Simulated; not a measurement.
# How the field shapes the ²³Na line of NaBH₄

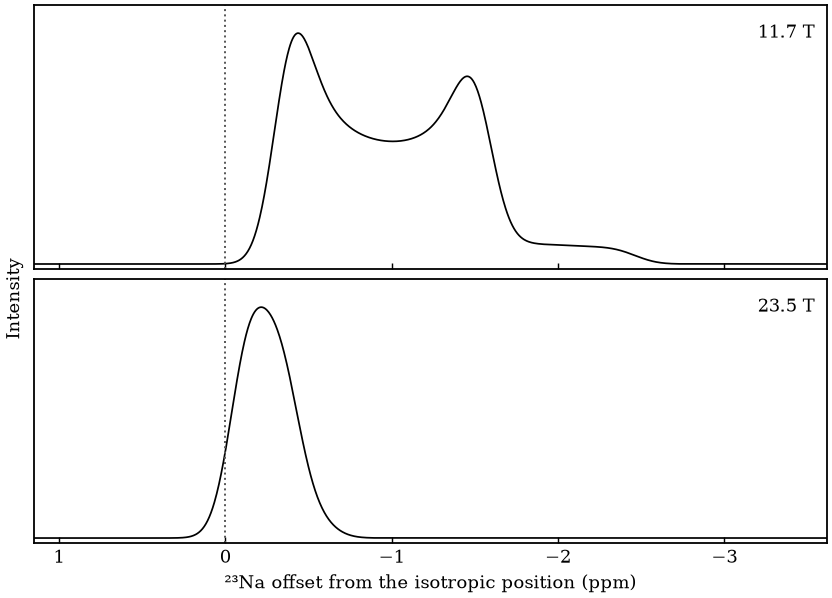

NaBH₄ in the tetragonal space group P4̄2₁c. The field gradients at the nuclei come from a PBEsol calculation by the program. ²³Na has spin 3/2. Drawn is its central transition under fast spinning, to second order in the quadrupolar coupling, with 0.25 ppm of broadening; dotted lines mark the isotropic shift.

```
site              neighbours  atoms in the computed cell  C_Q (MHz)     η
  Na  12 H at 2.42 to 2.54 Å                           2       0.83  0.00
```

The steps and horns of the line aren't separate sites; they belong to crystallites turned differently against the field. The second-order effect pulls the line to the right of its isotropic position, the centre of gravity of Na by 1.0 ppm at 11.7 T and by 0.2 ppm at 23.5 T. In ppm it falls with the square of the field, so the line also narrows by the same factor, 4.0. The run says nothing on whether this crystal structure is the stable one.

The run (SCF and fields at the nuclei, PBEsol, NaBH4, 12 atoms, k-mesh 4×4×3, cutoff 420 eV) took 0.72 s on 4 threads of Intel Xeon Platinum 8488C (Sapphire Rapids), shared host.
